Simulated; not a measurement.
# Single-point calculation, with input and output: YHg

System: YHg (Pm-3m, 2 atoms in the cell).
Method: DFT, LDA, plane waves, PAW, Ueff = 8 eV on Y d, spin-polarised.

The structure derives from an entry of the Crystallography Open Database. Figures and captions count atoms from 1; the log counts them from 0 in places.

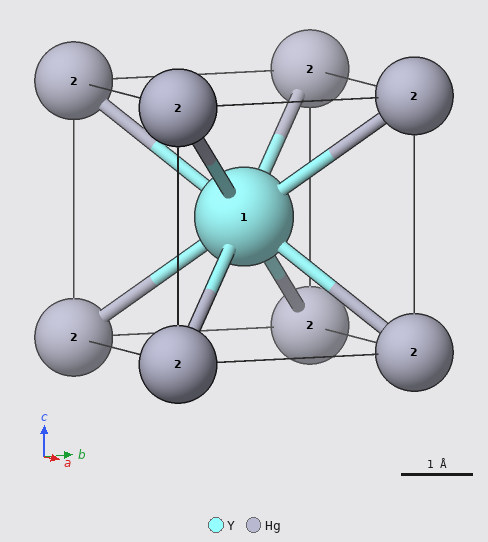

The structure as given in the input (ball-and-stick view of the cell of the calculation, seen slightly off an axis; atoms are numbered from 1 in the order of the input). Near neighbours in the crystal (not all of them lie inside the picture): Y has 8 Hg at 3.19 Å; Hg has 8 Y at 3.19 Å.

### Input
```yaml
crystal:
  lattice:
    - [3.68, 0.0, 0.0]
    - [0.0, 3.68, 0.0]
    - [0.0, 0.0, 3.68]
  atoms:
    - { symbol: "Y", position: [0.5, 0.5, 0.5] }
    - { symbol: Hg, position: [0.0, 0.0, 0.0] }
kpoints:
  mp_grid: { grid: [10, 10, 10] }
  band_path:
    path:
      - [0.0, 0.0, 0.0]
      - [0.0, 0.5, 0.0]
      - [0.5, 0.5, 0.0]
      - [0.0, 0.0, 0.0]
      - [0.5, 0.5, 0.5]
      - [0.0, 0.5, 0.0]
      - [0.5, 0.5, 0.5]
      - [0.5, 0.5, 0.0]
    npoints: 6
scf:
  occupations: { method: fermi_dirac, width: 0.05 }
  n_extra_bands: 16
hamiltonian:
  xc: lda
  pseudopotentials: { kind: paw }
  hubbard: { sites: [{ species: "Y", l: d, u_eff: 8.0 }], double_counting: fll }
output:
  forces: true
  stress: true
  eigenvalues: true
  efg: { contact_densities: true }
  populations: true
  write_density: true
  write_potential: true
  elf: true
  volumetric_format: npy
magnetization:
  spin_polarized: true
```

Machine: 1 thread of AMD EPYC (Zen 4), 24 GiB of memory available, shared host.

Run as:
```bash
dft run input.yaml --threads 1 --pin off --max-ram 2048MiB --backend cpu --events-out ev --progress --plain --runs-dir out
```

### What the program printed
```
Y: projections on atomic orbitals take those of the free atom [Ar 3d10] 4s2 4p6 4d1 5s2, of charge +0.00 (hamiltonian.pseudopotentials.projection_atoms); the dataset's partial waves leave at most 3.7e-6 of an orbital's norm unspanned inside its sphere
Hg: projections on atomic orbitals take those of the free atom [Kr 4d10 4f14] 5s2 5p6 5d10 6s2, of charge +0.00 (hamiltonian.pseudopotentials.projection_atoms); the dataset's partial waves leave at most 1.0e-4 of an orbital's norm unspanned inside its sphere
scf.n_extra_bands = 16 over 16 filled bands (N_el = 31.0): the run solves 32 bands
Y, Hg: output.efg is read without spin–orbit coupling, which moves field gradients at and beside such atoms by some per cent and up to a factor of two; PAW files take it under magnetization.noncollinear and magnetization.spin_orbit
Engine: dft, x86_64-unknown-linux-gnu
Pseudopotentials: kind: paw
Pseudopotential: Y, paw, valence charge 11, recommended cutoff 420 eV (normal), Y.paw
Pseudopotential: Hg, paw, valence charge 20, recommended cutoff 420 eV (normal), Hg.paw
Functional definition: SPW92
  exchange = slater_x
  correlation = pw_c
Crystal: 2 atoms, lattice volume = 49.836 Å³
Basis set: ecut = 420 eV, 949 PW (Γ)
Bands: 32, of which v1, the nominal top of the filled ones, is band 16 counted from 1 (15 counted from 0)
Symmetry: 48 space group operations
Space group: Pm-3m (ITA 221), of the structure as read, at distance tolerance 3.7e-5 Å
k-points: 56 of 1000
Non-local potential: Y, projectors of the file, l = 0: 3, l = 1: 2, l = 2: 2, l = 3: 1
Non-local potential: Hg, projectors of the file, l = 0: 3, l = 1: 2, l = 2: 2, l = 3: 1
PAW form: soft (Blöchl's): semilocal exchange-correlation on the pseudo side does not see the compensation charge
PAW frozen core: Y, regenerated for the run's functional, and the local potential with it (the file was generated under x = pbe(κ = 0.804, μ = 0.2195149727645171), c = pbe(β = 0.06672455060314922))
PAW frozen core: Hg, regenerated for the run's functional, and the local potential with it (the file was generated under x = pbe(κ = 0.804, μ = 0.2195149727645171), c = pbe(β = 0.06672455060314922))
PAW one-centre angular grid: Y, 590 points (default); XC on 64 Gauss nodes
PAW one-centre angular grid: Hg, 590 points (default); XC on 64 Gauss nodes
Initial density: superposition of atomic densities (chi_scale 0.1, normalization cell, long waves kept (reshape's long-wave potential 0.00 eV rms))
Initial wavefunctions: pseudopotential atomic-orbital guess
Functional: x = slater, c = lda
SCF iter   1: F=—  HF=-17263.515973 eV  |F-HF|=—  |Δ(HF+E_count)|=         —  Δρ=3.95e-2 (↑3.95e-2 ↓3.95e-2)  dr2=3.95e0  dr2_m=0.00e0  M=0.000 μB ∫|m|=0.000 μB  β_m=0.30  ethr=3.10e-3  ⟨swp⟩=5.2  Hψ=7662  notcnv=0  defer=139
preconditioner: auto → Resta (q_TF=auto, 2.521 Å⁻¹)  ε∞=3.0  [insulator: Δε(μ)=0.440 eV  Ē_g=14.414 eV  σ=0.050 eV  W_gap=0.88  n_scr=18 (ndim 8)  ℏωp=20.4 eV  f_vac=0.000  D(μ)=0.31/eV (n_scr^D=0)  ε∞_Penn≈3.0]
spin=Collinear: Resta preconditioning applied to the charge; magnetization (m = ρ↑ − ρ↓) channel mixes plain (no charge-response kernel on spin).
SCF iter   2: F=—  HF=-17261.117918 eV  |F-HF|=—  |Δ(HF+E_count)|=    2.40e0  Δρ=2.66e-2 (↑2.66e-2 ↓2.61e-2)  dr2=1.01e0  dr2_m=1.73e-1  M=1.838 μB ∫|m|=1.838 μB  ethr=3.10e-3  ⟨swp⟩=2.0  Hψ=3103  notcnv=0  defer=449
Mixer restart at iter 2: flushing history
SCF iter   3: F=—  HF=-17262.318806 eV  |F-HF|=—  |Δ(HF+E_count)|=         —  Δρ=2.67e-2 (↑2.67e-2 ↓2.30e-2)  dr2=7.67e-1  dr2_m=1.37e-1  M=0.249 μB ∫|m|=0.305 μB  β_m=0.30  ethr=3.10e-3  ⟨swp⟩=2.2  Hψ=6055  notcnv=0  defer=741
preconditioner: auto → Kerker (q_TF=auto, 2.521 Å⁻¹)  [metal: Δε(μ)=0.007 eV  Ē_g=15.151 eV  σ=0.050 eV  W_gap=0.04  n_scr=18 (ndim 8)  ℏωp=20.4 eV  f_vac=0.000  D(μ)=1.86/eV (n_scr^D=18)]
spin=Collinear: Kerker preconditioning applied to the charge; magnetization (m = ρ↑ − ρ↓) channel mixes plain (no charge-response kernel on spin).
SCF iter   4: F=—  HF=-17262.423725 eV  |F-HF|=—  |Δ(HF+E_count)|=   1.05e-1  Δρ=1.90e-2 (↑1.90e-2 ↓1.73e-2)  dr2=3.56e-1  dr2_m=8.24e-2  M=0.109 μB ∫|m|=0.170 μB  β_m=0.65  ethr=2.47e-3  ⟨swp⟩=1.2  Hψ=3683  notcnv=0  defer=762
SCF iter   5: F=—  HF=-17262.664604 eV  |F-HF|=—  |Δ(HF+E_count)|=   2.41e-1  Δρ=2.75e-3 (↑2.75e-3 ↓2.68e-3)  dr2=8.93e-3  dr2_m=8.61e-4  M=-0.001 μB ∫|m|=0.005 μB  β_m=0.73  ethr=1.15e-3  ⟨swp⟩=2.0  Hψ=5217  notcnv=0  defer=896
Mixer restart at iter 5: flushing history
SCF iter   6: F=—  HF=-17262.671613 eV  |F-HF|=—  |Δ(HF+E_count)|=         —  Δρ=9.78e-4 (↑9.78e-4 ↓9.78e-4)  dr2=2.08e-3  dr2_m=0.00e0  M=0.000 μB ∫|m|=0.000 μB  β_m=0.73  ethr=2.88e-5  ⟨swp⟩=3.4  Hψ=3937  notcnv=0  defer=418
SCF iter   7: F=—  HF=-17262.671893 eV  |F-HF|=—  |Δ(HF+E_count)|=   2.80e-4  Δρ=5.39e-4 (↑5.39e-4 ↓5.39e-4)  dr2=7.38e-4  dr2_m=0.00e0  M=0.000 μB ∫|m|=0.000 μB  β_m=0.87  ethr=6.71e-6  ⟨swp⟩=1.0  Hψ=2240  notcnv=0  defer=421
SCF iter   8: F=—  HF=-17262.671886 eV  |F-HF|=—  |Δ(HF+E_count)|=   7.56e-6  Δρ=7.00e-5 (↑7.00e-5 ↓7.00e-5)  dr2=9.58e-6  dr2_m=0.00e0  M=0.000 μB ∫|m|=0.000 μB  β_m=0.93  ethr=2.38e-6  ⟨swp⟩=1.9  Hψ=1461  notcnv=0  defer=421
SCF iter   9: F=—  HF=-17262.671888 eV  |F-HF|=—  |Δ(HF+E_count)|=   2.12e-6  Δρ=1.38e-5 (↑1.38e-5 ↓1.38e-5)  dr2=5.02e-7  dr2_m=0.00e0  M=0.000 μB ∫|m|=0.000 μB  β_m=0.97  ethr=3.09e-8  ⟨swp⟩=2.0  Hψ=1702  notcnv=0  defer=421
iter 10 met the thresholds in force, and the SCF goes on: an eigenvalue changes by 0.87 meV, over its tolerance of 0.50 meV (output.eigenvalues, Limitations)
SCF iter  10: F=-17262.671888 eV  HF=-17262.671888 eV  |F-HF|=1.70e-8  |Δ(HF+E_count)|=   1.84e-7  Δρ=5.06e-6 (↑5.06e-6 ↓5.06e-6)  dr2=4.48e-8  dr2_m=0.00e0  M=0.000 μB ∫|m|=0.000 μB  β_m=0.98  ethr=3.23e-10  ⟨swp⟩=13.4  Hψ=12161  notcnv=0
SCF iter  11: F=-17262.671888 eV  HF=-17262.671888 eV  |F-HF|=2.09e-9  |Δ(HF+E_count)|=  5.06e-10  Δρ=1.30e-6 (↑1.30e-6 ↓1.30e-6)  dr2=4.20e-9  dr2_m=0.00e0  M=0.000 μB ∫|m|=0.000 μB  ethr=1.44e-10  ⟨swp⟩=5.2  Hψ=6931  notcnv=0
SCF 1 converged in 11 iterations: F = -17262.671888 eV  dr2 = 4.20e-9
  greatest PAW one-centre occupation: 1.000 electrons in one spin orbital (limit 2), on the Hg atom at site 1 (counted from 0), in its partial waves of l = 0
```

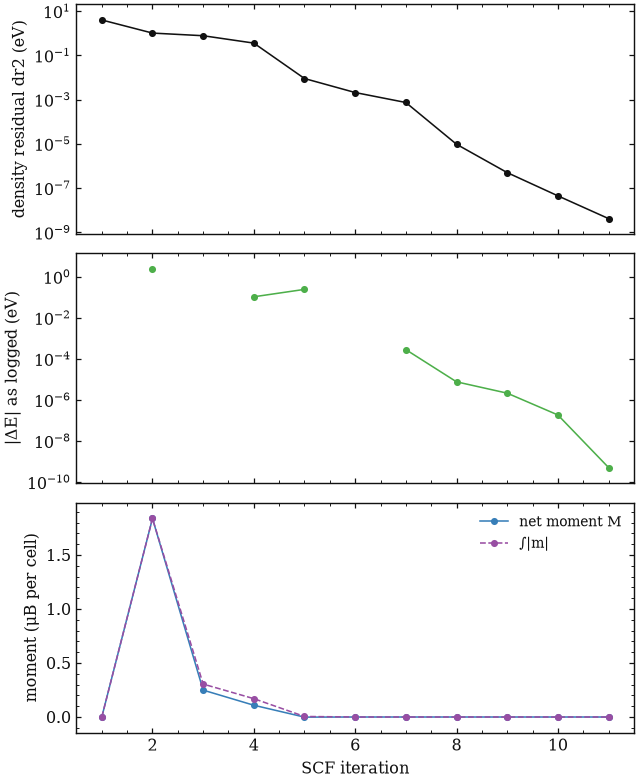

Convergence of the self-consistent field: density residual dr2, size of the energy change and magnetic moment against the SCF iteration. The residual falls at every step. The net moment starts and ends at 0.0 μB per cell, with excursions between 0.0 and 1.8 on the way, and ∫|m| falls to zero.

```
NSCF: frozen V_eff on 43 k-points
SCF converged after 11 iterations
an eigenvalue changed by more than its tolerance at an iteration that met the thresholds in force, so the SCF went on 1 time: the last check found none over its tolerance
Magnetization: 0.0000 μB (15.5000 up, 15.5000 down)
Absolute magnetization: 0.0000 μB (∫|ρ↑−ρ↓|)
Spin contamination: 0.0000 ħ² per cell (⟨S²⟩ above its minimum at these occupations)
Per-site moments (μB) at R_I (Å): [(0.0, 1.314626562944778), (0.0, 1.314626562944778)]
Free energy (F): -17262.671888 eV
Harris-Foulkes:  -17262.671888 eV  (|F-HF|=2.09e-9)
Internal energy: -17262.667804 eV  (E = F + TS)
E sigma→0 (E₀):  -17262.669846 eV
Entropy (-TS):   -0.004084 eV (-2.042 meV/atom)
Fermi energy:    15.196712 eV
--- Per-component energies (eV) ---
  E_band       = -494.832523
  E_kinetic    = 910.004960
  E_local      = -3338.614964  (includes V_loc(G=0)·N_el)
  E_nonlocal   = 129.690761
  E_hartree    = 1382.733398
  E_xc         = -392.981462
  E_vxc        = -463.490327  (∫ρ·V_xc dr)
  E_hubbard    = 5.701533  (on-site DFT+U / exact-exchange correction)
  E_vhub       = 4.207348  (the Hubbard potential's part of the band-sum identity)
  E_paw        = -12377.641459  (= ΣΔE_a)
  E_vpaw       = -502.094905  (= ΣTr[D̂ρ^β])
  E_aug_tail   = 0.000839  (compensation charges beyond the density's cutoff)
  E_ewald      = -3582.467087
  E_core_change = 0.905679  (= ΣΔE_core)
  E_smearing   = -0.004084  (= −TS)
  E_closure    = 0.000000  (closes the sum)
  Σ components = -17262.671888   (vs F -17262.671888, Δ=0.00e0)
--- Forces (eV/Å), atoms counted from 1 ---
  atom   1  Y      0.00000000    -0.00000000     0.00000000
  atom   2  Hg    -0.00000000    -0.00000000    -0.00000000
  max |Σ_I F_I| component: 1.11e-29 eV/Å
--- Stress (GPa, compression-positive) ---
        9.710994       0.000000       0.000000
        0.000000       9.710994       0.000000
        0.000000       0.000000       9.710994
  P = ⅓ Tr σ = 9.7110 GPa (97.110 kbar)
--- PAW observables at the nuclei: V_zz in 10²¹ V/m², potentials from the cell's mean, atoms counted from 1 ---
  atom   1  Y  V_zz =    +0.000000   η = 0.0000   by run symmetry: forbidden
            electrostatic potential = -5718.773281 V   contact ρ = 441952.792157 e/Å³   contact ρ_s (e/Å³): all electrons -0.000000, valence +0.000000
  atom   2  Hg V_zz =    +0.000000   η = 0.0000   by run symmetry: forbidden
            electrostatic potential = -16794.419725 V   contact ρ = 14075805.398032 e/Å³   contact ρ_s (e/Å³): all electrons +0.000000, valence +0.000000
--- Band table (eV; the first three rows and the last of 112) ---
  k-point 0 ↑: bands = ["-101.2874", "-49.5507", "-49.5507", "-49.5507", "-30.4089", "-10.2613", "-10.2613", "-10.2613", "5.7663", "6.6063", "6.6063", "7.1034", "7.1034", "7.1034", "16.5555", "16.5555", "18.1398", "18.1398", "18.1398", "18.8507", "18.8507", "18.8507", "21.3285", "25.8624", "25.8624", "25.8624", "26.6169", "26.6169", "32.2886", "32.5658", "32.5658", "32.5658"]
  k-point 1 ↑: bands = ["-101.2874", "-49.5504", "-49.5503", "-49.5503", "-30.4066", "-10.2810", "-10.2595", "-10.2595", "5.9085", "6.6096", "6.6560", "7.0877", "7.0877", "7.1073", "16.3596", "16.5386", "17.6148", "17.7422", "17.7422", "18.8266", "19.3954", "19.3954", "22.0740", "25.0797", "26.0965", "26.0965", "26.7904", "27.4644", "30.9190", "31.9619", "31.9619", "32.2611"]
  k-point 2 ↑: bands = ["-101.2874", "-49.5494", "-49.5491", "-49.5491", "-30.3941", "-10.3359", "-10.2551", "-10.2551", "6.2817", "6.6176", "6.8415", "7.0478", "7.0478", "7.1176", "15.1226", "16.4942", "17.1912", "17.1912", "17.7059", "18.7638", "20.3953", "20.3953", "23.0341", "24.1940", "26.6911", "26.6911", "27.4805", "28.4727", "28.6418", "30.7405", "30.7405", "32.1982"]
  k-point 55 ↓: bands = ["-101.2873", "-49.5404", "-49.5404", "-49.5404", "-30.3636", "-10.4441", "-10.4441", "-10.4441", "6.7069", "6.7069", "6.7069", "7.5262", "7.5262", "12.0327", "13.4976", "13.4976", "13.4976", "18.9480", "18.9480", "18.9480", "20.9888", "20.9888", "21.0284", "22.3320", "22.3320", "22.3320", "33.5345", "33.5345", "33.5345", "33.5768", "33.5768", "33.5768"]
Occupation matrices written to [file]
--- Löwdin populations: 2 sites ---
  site symbol       q [e]    m [muB]
     0      Y     10.9990     0.0000
     1     Hg     19.2515     0.0000
  spilling = 0.024177 (of n_electrons = 31.000000)
```

### File rho_z.tsv
```
# z_ang	rho[e/angstrom^3]	rho_spin[e/angstrom^3]
# format = dft-planar-average/11
# lattice	3.680000000	0.000000000	0.000000000
# lattice	0.000000000	3.680000000	0.000000000
# lattice	0.000000000	0.000000000	3.680000000
# sites	2
# site	39	1.840000000	1.840000000	1.840000000
# site	80	0.000000000	0.000000000	0.000000000
0.000000	1.406740e0	0.000000e0
0.147200	1.321638e0	0.000000e0
0.294400	1.101411e0	0.000000e0
0.441600	8.239666e-1	0.000000e0
0.588800	5.659735e-1	0.000000e0
0.736000	3.786074e-1	0.000000e0
0.883200	2.838680e-1	0.000000e0
1.030400	2.714917e-1	0.000000e0
1.177600	3.165620e-1	0.000000e0
1.324800	3.986471e-1	0.000000e0
1.472000	4.861944e-1	0.000000e0
1.619200	5.482236e-1	0.000000e0
1.766400	5.755450e-1	0.000000e0
1.913600	5.755450e-1	0.000000e0
2.060800	5.482236e-1	0.000000e0
2.208000	4.861944e-1	0.000000e0
2.355200	3.986471e-1	0.000000e0
2.502400	3.165620e-1	0.000000e0
2.649600	2.714917e-1	0.000000e0
2.796800	2.838680e-1	0.000000e0
2.944000	3.786074e-1	0.000000e0
3.091200	5.659735e-1	0.000000e0
3.238400	8.239666e-1	0.000000e0
3.385600	1.101411e0	0.000000e0
3.532800	1.321638e0	0.000000e0
```

### File v_z.tsv
```
# z_ang	v_es[eV]	v_tot_up[eV]	v_tot_dn[eV]
# format = dft-planar-average/11
# xc	lda
# density_cutoff_ev	1680
# datasets	Y=:simpson_from_first_knot:soft:shift=-1529426	Hg=:simpson_from_first_knot:soft:shift=-2330627
# lattice	3.680000000	0.000000000	0.000000000
# lattice	0.000000000	3.680000000	0.000000000
# lattice	0.000000000	0.000000000	3.680000000
# sites	2
# site	39	1.840000000	1.840000000	1.840000000
# site	80	0.000000000	0.000000000	0.000000000
0.000000	5.860509e0	-6.456980e0	-6.456980e0
0.147200	6.007549e0	-6.200333e0	-6.200333e0
0.294400	6.469326e0	-5.427433e0	-5.427433e0
0.441600	7.276500e0	-4.166254e0	-4.166254e0
0.588800	8.380557e0	-2.563031e0	-2.563031e0
0.736000	9.521307e0	-9.902918e-1	-9.902918e-1
0.883200	1.010037e1	-1.388586e-1	-1.388586e-1
1.030400	9.508399e0	-6.661786e-1	-6.661786e-1
1.177600	7.920029e0	-2.383051e0	-2.383051e0
1.324800	6.015153e0	-4.539886e0	-4.539886e0
1.472000	4.284457e0	-6.549129e0	-6.549129e0
1.619200	3.010883e0	-8.041509e0	-8.041509e0
1.766400	2.342800e0	-8.823398e0	-8.823398e0
1.913600	2.342800e0	-8.823398e0	-8.823398e0
2.060800	3.010883e0	-8.041509e0	-8.041509e0
2.208000	4.284457e0	-6.549129e0	-6.549129e0
2.355200	6.015153e0	-4.539886e0	-4.539886e0
2.502400	7.920029e0	-2.383051e0	-2.383051e0
2.649600	9.508399e0	-6.661786e-1	-6.661786e-1
2.796800	1.010037e1	-1.388586e-1	-1.388586e-1
2.944000	9.521307e0	-9.902918e-1	-9.902918e-1
3.091200	8.380557e0	-2.563031e0	-2.563031e0
3.238400	7.276500e0	-4.166254e0	-4.166254e0
3.385600	6.469326e0	-5.427433e0	-5.427433e0
3.532800	6.007549e0	-6.200333e0	-6.200333e0
```

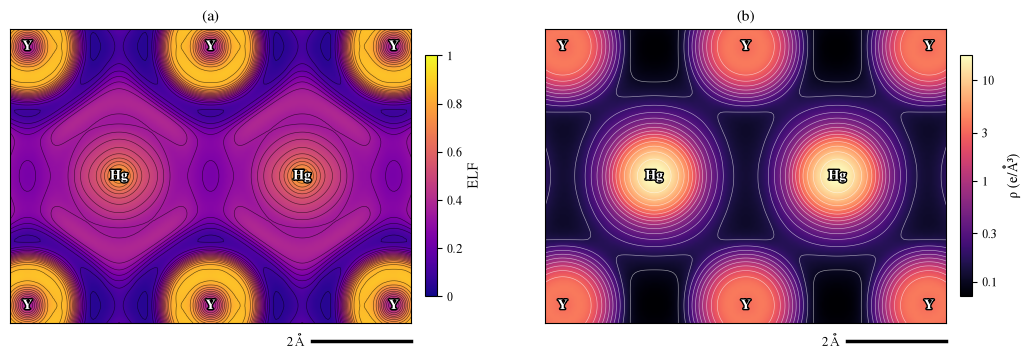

(a) electron localisation function; (b) valence pseudo-density on the (110) plane of the conventional cell. Atoms in the plane: Y and Hg. Y–Hg (3.19 Å): ρ is about 0.18 e/Å³ halfway; the ELF is about 0.30 at the midpoint; no localised pair between them. Away from the nuclei the density in this plane falls to 0.07 e/Å³ at its lowest. The strong features right at Y and Hg lie inside the PAW spheres (semicore, d or f shells) and say nothing about bonding. Core electrons are frozen (PAW), so the fields are smoothed inside the atomic spheres.

### Summary

| quantity | value |
| --- | --- |
| outcome | converged |
| space group (tolerance 0.01 Å) | Pm-3m (221) |
| electrons treated | 31 |
| free energy | −17262.6719 eV |
| Fermi energy | 15.197 eV |
| net moment of the cell | 0.00 μB |
| integrated absolute moment | 0.00 μB |
| pressure | 9.71 GPa |
| largest force (length of the vector) | under 0.001 eV/Å |
| wall time | 8.6 s |
| peak memory | 0.56 GiB |

Settings chosen away from the usual ones: scf.n_extra_bands = 16, hamiltonian.hubbard = {"sites": [{"species": "Y", "l": "d", "u_eff": 8.0}], "double_counting": "fll"}, magnetization = {"spin_polarized": true}. The program warns: the field gradients leave out spin–orbit coupling; spin is on but no starting moments are given. Spin–orbit coupling is left out, which matters for Hg. The cell is under a pressure of 9.7 GPa at this level, so it is not at its equilibrium volume.
